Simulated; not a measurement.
# Ni_P in NbPO₅ by LDA and PBEsol

Ni on a P site (Ni_P) in NbPO₅ (P4/n), in a supercell of 56 atoms, run with LDA and with PBEsol, both on PBEsol geometries, the first with 1 × 1 × 1 k-points, the second with 2 × 2 × 2 k-points. Chemical potentials are those of the pure elements in each functional. For P that is the P-rich limit. Other conditions shift all charge states alike, by an amount that depends on the compounds of Ni too. Each panel has its own valence edge at zero. The table lists the levels that lie inside the gap in both.

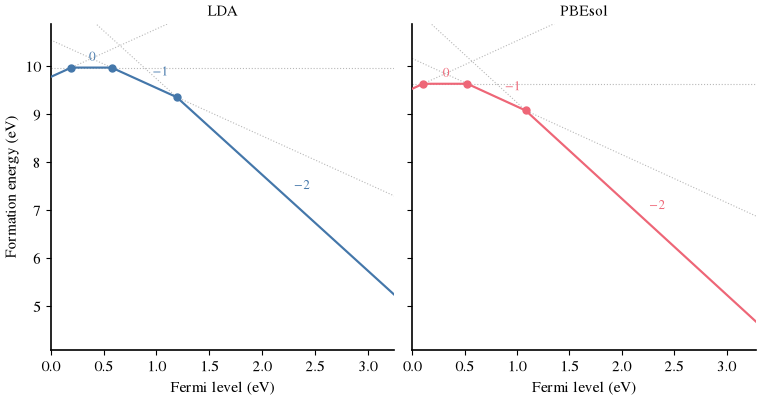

| level above the valence edge (eV) | LDA | PBEsol |
| --- | --- | --- |
| ε(+1/0) | 0.19 | 0.10 |
| ε(0/−1) | 0.58 | 0.53 |
| ε(−1/−2) | 1.19 | 1.08 |
| gap | 3.25 | 3.28 |

The gap opens from 3.25 eV in LDA to 3.28 eV in PBEsol. Through the gap the lowest state goes +1 → 0 → −1 → −2 in both. Of the levels inside both gaps, counted from each one's valence edge, ε(−1/−2) moves the most, down by 0.11 eV. Under these conditions the neutral defect costs 9.97 eV in LDA and 9.63 eV in PBEsol. The k-points differ too, so differences of a tenth of an eV needn't come from the functional. Charge states from +1 to −2 were run. Levels within about 0.2 eV of a band edge can't be told from shallow ones in a cell of 56 atoms. Dotted lines continue the other charge states. The host's structure is taken as given; whether NbPO₅ has it at room conditions isn't tested.

Unless a measurement is named, the values are calculated.

Measured cost of this study's runs, whether or not they are used above:

| run | level | formula | atoms | charge | k-mesh | cutoff | hardware | runs | wall time |
| --- | --- | --- | --- | --- | --- | --- | --- | --- | --- |
| DFPT phonons | PBEsol | NbPO5 | 14 | 0 | 4×4×6 | 420 eV | 8 threads of Arm Neoverse V2, shared host | 1 | 2.6 min |
| SCF | PBEsol | NbPO5 | 14 to 56 | 0 | 1×1×1 to 5×5×7 | 420 eV | 8 threads of Arm Neoverse V2, shared host | 3 | 2.3 to 7.8 s each |
| relaxation of atoms | PBEsol | NbPO5; Nb8NiP7O40 | 56 | -1 to 0 | 1×1×1 | 420 eV | 8 threads of Arm Neoverse V2, shared host | 3 | 9.8 s to 2.4 min each |
| relaxation of atoms | PBEsol, spin-polarised | Nb8NiP7O40 | 56 | -2 to +1 | 1×1×1 | 420 eV | 8 threads of Arm Neoverse V2, shared host | 9 | 2.4 to 7.1 min each |
| relaxation of atoms | PBEsol | Nb8NiP7O40; NbPO5 | 28 to 56 | 0 to +1 | 1×1×1 to 1×1×2 | 420 eV | 8 threads of Arm Neoverse V2, overloaded host | 2 | 13 s to 2.6 min each |
| SCF and bands | PBEsol | NbPO5 | 14 | 0 | 5×5×7 | 420 eV | 8 threads of Arm Neoverse V2, shared host | 2 | 52 to 56 s each |
| SCF and fields at the nuclei, from a saved state | PBEsol, spin-polarised | Nb8NiP7O40 | 56 | -2 to +1 | 2×2×2 | 420 eV | 8 threads of Arm Neoverse V2, shared host | 9 | 79 s to 1.9 min each |
| SCF, from a saved state | PBEsol, spin-polarised | Nb8NiP7O40 | 56 | 0 | 2×2×2 | 420 eV | 8 threads of Arm Neoverse V2, shared host | 8 | 1.9 to 2.7 min each |
| SCF, from a saved state | PBEsol | Nb8NiP7O40 | 56 | -1 to +1 | 2×2×2 | 420 eV | 8 threads of Arm Neoverse V2, shared host | 2 | 38 to 46 s each |
| place-levels (post-processing) | PBEsol | Nb8NiP7O40 | 56 | 0 | – | – | 8 threads of Arm Neoverse V2, shared host | 1 | 1.2 s |
| SCF | LDA, spin-polarised | Nb8NiP7O40 | 56 | -2 to +1 | 1×1×1 | 420 eV | 8 threads of Arm Neoverse V2, shared host | 9 | 31 to 37 s each |
| SCF | LDA | Nb8NiP7O40; NbPO5 | 28 to 56 | -1 to +1 | 1×1×1 to 1×1×2 | 420 eV | 8 threads of Arm Neoverse V2, shared host | 3 | 3.1 to 15 s each |
| SCF and bands | LDA | NbPO5 | 14 | 0 | 5×5×7 | 420 eV | 8 threads of Arm Neoverse V2, shared host | 1 | 52 s |
| place-levels (post-processing) | LDA | Nb8NiP7O40 | 56 | 0 | – | – | 8 threads of Arm Neoverse V2, shared host | 1 | 0.58 s |

Each time is that of one step. Some steps read the files of earlier runs, which need not all be listed here.
